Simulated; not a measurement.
# Real and imaginary parts of ε for BP

BP in the cubic space group F4̄3m; a = 4.538 Å. The response was computed with r²SCAN, from independent transitions between the bands, on a mesh of 12 × 12 × 12 k-points with the bands interpolated in between, with Gaussian lines of 0.17 eV full width.

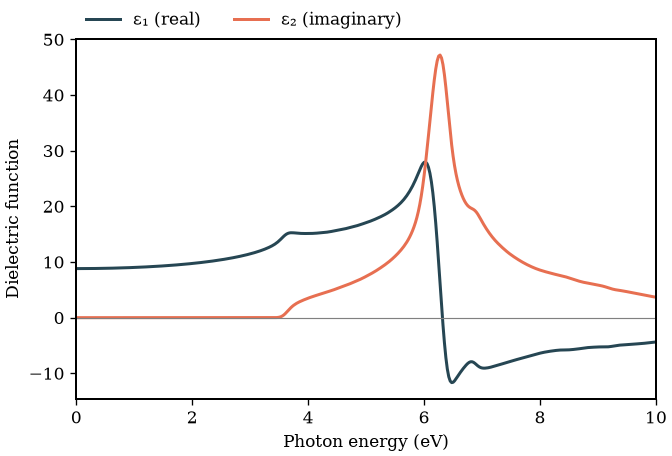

## Read from the plot

1. What refractive index does the plot give for light well below the gap?
2. At which photon energy is ε₂ largest?

## Answers

1. √8.82 = 2.97.
2. At 6.3 eV.

Excitons are missing, so measured absorption is stronger near its onset. Local fields are left out too. The smallest gap of all, 1.41 eV, is indirect; the weak absorption that sets in there needs phonons and is missing here. r²SCAN as a rule gives too small gaps, so direct absorption probably starts at a higher energy in the real crystal.

Measured cost: 4.2 s on 4 threads of Intel Xeon Platinum 8375C at 2.90GHz (Ice Lake), shared host (SCF, optical response and bands, r2SCAN, BP, 2 atoms, k-mesh 8×8×8, cutoff 500 eV, dense mesh 12×12×12).
